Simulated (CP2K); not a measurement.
# r2SCAN/TZV2P-MOLOPT-SCAN-GTH (core potential) run of C2H3FO (acetyl fluoride)

What is the energy change on altering one bond length of C2H3FO (acetyl fluoride) at r2SCAN/TZV2P-MOLOPT-SCAN-GTH (core potential)? 

The results are computed with CP2K 2026.2.

**Experimental background.**

NIST CCCBDB quotes, for the gas: dipole moment 2.96 D.

The runs below are set against these values where they give the same quantity.

## Step 1: Starting point

The species is C2H3FO (7 atoms), meant as a singlet with charge 0. SMILES: `CC(=O)F`. The shape is that of a PBE0-D4/def2-TZVP optimisation.

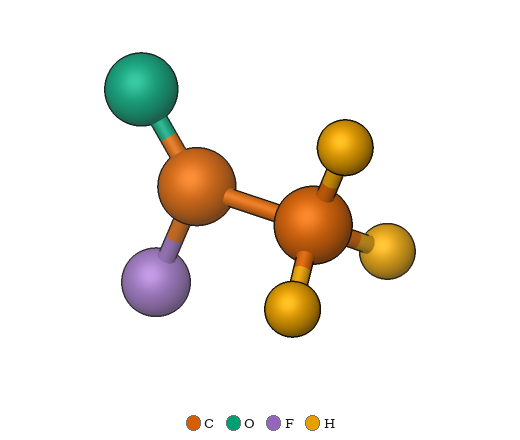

The structure, seen from a chosen angle (carbon orange, oxygen teal, fluorine purple, hydrogen amber).

## Step 2: A single-point energy at r2SCAN/TZV2P-MOLOPT-SCAN-GTH (core potential)

Contents of gas.inp:

```
&GLOBAL
    PROJECT_NAME gas
    RUN_TYPE ENERGY
    PRINT_LEVEL MEDIUM
&END GLOBAL
&FORCE_EVAL
    METHOD QUICKSTEP
    &DFT
        BASIS_SET_FILE_NAME BASIS_MOLOPT_UZH
        POTENTIAL_FILE_NAME POTENTIAL_UZH
        CHARGE 0
        MULTIPLICITY 1
        ! Quickstep
        &QS
            METHOD GPW
            EPS_DEFAULT 1.0E-10
        &END QS
        &MGRID
            CUTOFF 550
            REL_CUTOFF 50
            NGRIDS 4
        &END MGRID
        ! cluster boundary conditions
        &POISSON
            PERIODIC NONE
            POISSON_SOLVER MULTIPOLE
        &END POISSON
        &SCF
            SCF_GUESS ATOMIC
            EPS_SCF 1.0E-06
            MAX_SCF 50
            &OT ON
                MINIMIZER CG
                PRECONDITIONER FULL_ALL
            &END OT
            &OUTER_SCF
                EPS_SCF 1.0E-06
                MAX_SCF 5
            &END OUTER_SCF
        &END SCF
        &XC
            &XC_FUNCTIONAL
                &MGGA_X_R2SCAN
                &END MGGA_X_R2SCAN
                &MGGA_C_R2SCAN
                &END MGGA_C_R2SCAN
            &END XC_FUNCTIONAL
        &END XC
        ! extra output
        &PRINT
            &MOMENTS
                PERIODIC F
                REFERENCE COM
                MAX_MOMENT 1
            &END MOMENTS
            &MO_CUBES
                NLUMO 1
                NHOMO -1
                WRITE_CUBE F
            &END MO_CUBES
            &HIRSHFELD OFF
            &END HIRSHFELD
        &END PRINT
    &END DFT
    &SUBSYS
        &CELL
            ABC [angstrom] 10 8.7 10.2
            PERIODIC NONE
        &END CELL
        &COORD
            C      0.485310     0.015050     0.443640
            C     -0.694890    -0.034350    -0.460580
            O     -1.835410    -0.165690    -0.191770
            F     -0.310690     0.097630    -1.749400
            H      0.165320    -0.091900     1.476660
            H      1.180650    -0.783140     0.176830
            H      1.009710     0.962410     0.304610
        &END COORD
        &TOPOLOGY
            &CENTER_COORDINATES
            &END CENTER_COORDINATES
        &END TOPOLOGY
        &KIND C
            BASIS_SET TZV2P-MOLOPT-SCAN-GTH-q4
            POTENTIAL GTH-SCAN-q4
        &END KIND
        &KIND O
            BASIS_SET TZV2P-MOLOPT-SCAN-GTH-q6
            POTENTIAL GTH-SCAN-q6
        &END KIND
        &KIND F
            BASIS_SET TZV2P-MOLOPT-SCAN-GTH-q7
            POTENTIAL GTH-SCAN-q7
        &END KIND
        &KIND H
            BASIS_SET TZV2P-MOLOPT-SCAN-GTH-q1
            POTENTIAL GTH-SCAN-q1
        &END KIND
    &END SUBSYS
&END FORCE_EVAL
```

On the command line:

```console
$ OMP_NUM_THREADS=1 cp2k.psmp -i gas.inp > gas.out 2>&1
```

The log of the run:

```text
CP2K| version string:                                       CP2K version 2026.2
[...]
 GLOBAL| Method name                                                        CP2K
[...]
 GLOBAL| Run type                                                         ENERGY
[...]
 DFT| Spin restricted Kohn-Sham (RKS) calculation                            RKS
 DFT| Multiplicity                                                             1
[...]
 DFT| Charge                                                                   0
[...]
 FUNCTIONAL| MGGA_X_R2SCAN:
[...]
 FUNCTIONAL| MGGA_C_R2SCAN:
[...]
 QS| Method:                                                                 GPW
[...]
 QS| Density cutoff [a.u.]:                                                275.0
[...]
 QS| Relative density cutoff [a.u.]:                                        25.0
[...]
                             - Atoms:                                          7
[...]
                             - Spherical basis functions:                    158
[...]
 Number of electrons:                                                         24
[...]
     1 OT CG       0.15E+00    2.0     0.13482583       -50.8074706746 -5.08E+01
[...]
     2 OT CG       0.33E-01    2.4     0.00000089       -53.3680912954  6.88E-11
  *** SCF run converged in     2 steps ***
[...]
  Overlap energy of the core charge distribution:               0.00000149351475
  Self energy of the core charge distribution:               -138.17098076689371
  Core Hamiltonian energy:                                     39.82414363695401
  Hartree energy:                                              57.67125472961476
  Exchange-correlation energy:                                -12.69251038856745
  Total energy:                                               -53.36809129537763
[...]
                     Mulliken Population Analysis
 #  Atom  Element  Kind  Atomic population                           Net charge
       1     C        1          3.978848                              0.021152
       2     C        1          3.535830                              0.464170
       3     O        2          6.339260                             -0.339260
       4     F        3          7.208802                             -0.208802
       5     H        4          0.983023                              0.016977
       6     H        4          0.977137                              0.022863
       7     H        4          0.977101                              0.022899
 # Total charge                             24.000000                  0.000000
[...]
  Dipole moment [Debye]
    X=  0.2666634E+01 Y=  0.1684851E+00 Z=  0.1321969E+01  Total=      2.9810946
[...]
 WARNING : did not converge in ot_eigensolver
 number of iterations          299  exceeded maximum
 current gradient / target gradient   6.2651635337910896E-005  /    1.0000000000000001E-005
[...]
 HOMO - LUMO gap [eV] :    6.341610
 ENERGY| Total FORCE_EVAL ( QS ) energy [hartree]            -53.368091295377631
[...]
```

Run time: 16 min. Hardware: 1 thread of Arm Neoverse V2, shared host; peak memory 1.1 GiB.

## Step 3: The distorted shape at the same level

Contents of run.inp:

```
&GLOBAL
    PROJECT run
    RUN_TYPE ENERGY
    PRINT_LEVEL MEDIUM
&END GLOBAL
&FORCE_EVAL
    METHOD QS
    &DFT
        BASIS_SET_FILE_NAME BASIS_MOLOPT_UZH
        POTENTIAL_FILE_NAME POTENTIAL_UZH
        ! Quickstep
        &QS
            METHOD GPW
            EPS_DEFAULT 1.0E-10
        &END QS
        &MGRID
            CUTOFF 550
            REL_CUTOFF 50
            NGRIDS 4
        &END MGRID
        ! cluster boundary conditions
        &POISSON
            PERIODIC NONE
            POISSON_SOLVER MULTIPOLE
        &END POISSON
        &SCF
            SCF_GUESS ATOMIC
            EPS_SCF 1.0E-06
            MAX_SCF 40
            &OT
                MINIMIZER DIIS
                PRECONDITIONER FULL_SINGLE_INVERSE
            &END OT
            &OUTER_SCF
                EPS_SCF 1.0E-06
                MAX_SCF 5
            &END OUTER_SCF
        &END SCF
        ! functional
        &XC
            &XC_FUNCTIONAL
                &MGGA_X_R2SCAN
                &END MGGA_X_R2SCAN
                &MGGA_C_R2SCAN
                &END MGGA_C_R2SCAN
            &END XC_FUNCTIONAL
        &END XC
        ! extra output
        &PRINT
            &MOMENTS
                PERIODIC F
                REFERENCE COM
                MAX_MOMENT 1
            &END MOMENTS
            &MO_CUBES
                NLUMO 1
                NHOMO -1
                WRITE_CUBE F
            &END MO_CUBES
            &HIRSHFELD OFF
            &END HIRSHFELD
        &END PRINT
    &END DFT
    ! structure
    &SUBSYS
        &CELL
            ABC 10.2 9 10.2
            PERIODIC NONE
        &END CELL
        &COORD
            C      5.808389     4.545144     5.680010
            C      4.628189     4.495744     4.775790
            O      3.487669     4.364404     5.044600
            F      5.012389     4.627724     3.486970
            H      5.488399     4.438194     6.713030
            H      6.712331     3.507497     5.333157
            H      6.332789     5.492504     5.540980
        &END COORD
        &KIND C
            BASIS_SET TZV2P-MOLOPT-SCAN-GTH-q4
            POTENTIAL GTH-SCAN-q4
        &END KIND
        &KIND O
            BASIS_SET TZV2P-MOLOPT-SCAN-GTH-q6
            POTENTIAL GTH-SCAN-q6
        &END KIND
        &KIND F
            BASIS_SET TZV2P-MOLOPT-SCAN-GTH-q7
            POTENTIAL GTH-SCAN-q7
        &END KIND
        &KIND H
            BASIS_SET TZV2P-MOLOPT-SCAN-GTH-q1
            POTENTIAL GTH-SCAN-q1
        &END KIND
    &END SUBSYS
&END FORCE_EVAL
```

On the command line:

```console
$ OMP_NUM_THREADS=1 cp2k.psmp run.inp > run.out
```

The log of the run, cut to the lines that bear on the results:

```text
CP2K| version string:                                       CP2K version 2026.2
[...]
 GLOBAL| Method name                                                        CP2K
[...]
 GLOBAL| Run type                                                         ENERGY
[...]
 DFT| Spin restricted Kohn-Sham (RKS) calculation                            RKS
 DFT| Multiplicity                                                             1
[...]
 DFT| Charge                                                                   0
[...]
 FUNCTIONAL| MGGA_X_R2SCAN:
[...]
 FUNCTIONAL| MGGA_C_R2SCAN:
[...]
 QS| Method:                                                                 GPW
[...]
 QS| Density cutoff [a.u.]:                                                275.0
[...]
 QS| Relative density cutoff [a.u.]:                                        25.0
[...]
                             - Atoms:                                          7
[...]
                             - Spherical basis functions:                    158
[...]
 Number of electrons:                                                         24
[...]
     1 OT DIIS     0.80E-01    2.0     0.11954444       -50.7817323759 -5.08E+01
[...]
    28 OT DIIS     0.80E-01    2.5     0.00000091       -53.3306395335  2.52E-09
  *** SCF run converged in    28 steps ***
[...]
  Overlap energy of the core charge distribution:               0.00000124752501
  Self energy of the core charge distribution:               -138.17098076689371
  Core Hamiltonian energy:                                     39.58615806481555
  Hartree energy:                                              57.85520583460211
  Exchange-correlation energy:                                -12.60102391355151
  Total energy:                                               -53.33063953350256
[...]
                     Mulliken Population Analysis
 #  Atom  Element  Kind  Atomic population                           Net charge
       1     C        1          4.028790                             -0.028790
       2     C        1          3.550638                              0.449362
       3     O        2          6.335899                             -0.335899
       4     F        3          7.208555                             -0.208555
[...]
 HOMO - LUMO gap [eV] :    5.915299
 ENERGY| Total FORCE_EVAL ( QS ) energy [hartree]            -53.330639533502556
[...]
```

Wall time 70 s (1 thread of Arm Neoverse V2, shared host); peak memory 1.1 GiB.

## Step 4: What came out

At r2SCAN/TZV2P-MOLOPT-SCAN-GTH (core potential):

```
                                                         quantity         value
                                        first shape: total energy  -53.36809 Eh
                                       first shape: dipole moment        2.98 D
                                         first shape: HOMO energy      -7.63 eV
                                         first shape: LUMO energy      -1.28 eV
                                       first shape: HOMO–LUMO gap       6.34 eV
                                    distorted shape: total energy  -53.33064 Eh
                                   distorted shape: dipole moment        2.93 D
                                     distorted shape: HOMO energy      -7.65 eV
                                     distorted shape: LUMO energy      -1.74 eV
                                   distorted shape: HOMO–LUMO gap       5.92 eV
energy change with the C1–H6 bond stretched from 1.092 to 1.419 Å      1.019 eV
```

What this shows: With the C1–H6 bond stretched from 1.092 to 1.419 Å the energy rises by 1.02 eV (98 kJ/mol). The first shape isn't relaxed at this level, so the change isn't measured from a minimum. The measured dipole moment is 2.96 D (NIST CCCBDB); the computed value is 0.02 D (0.7 %) too high.
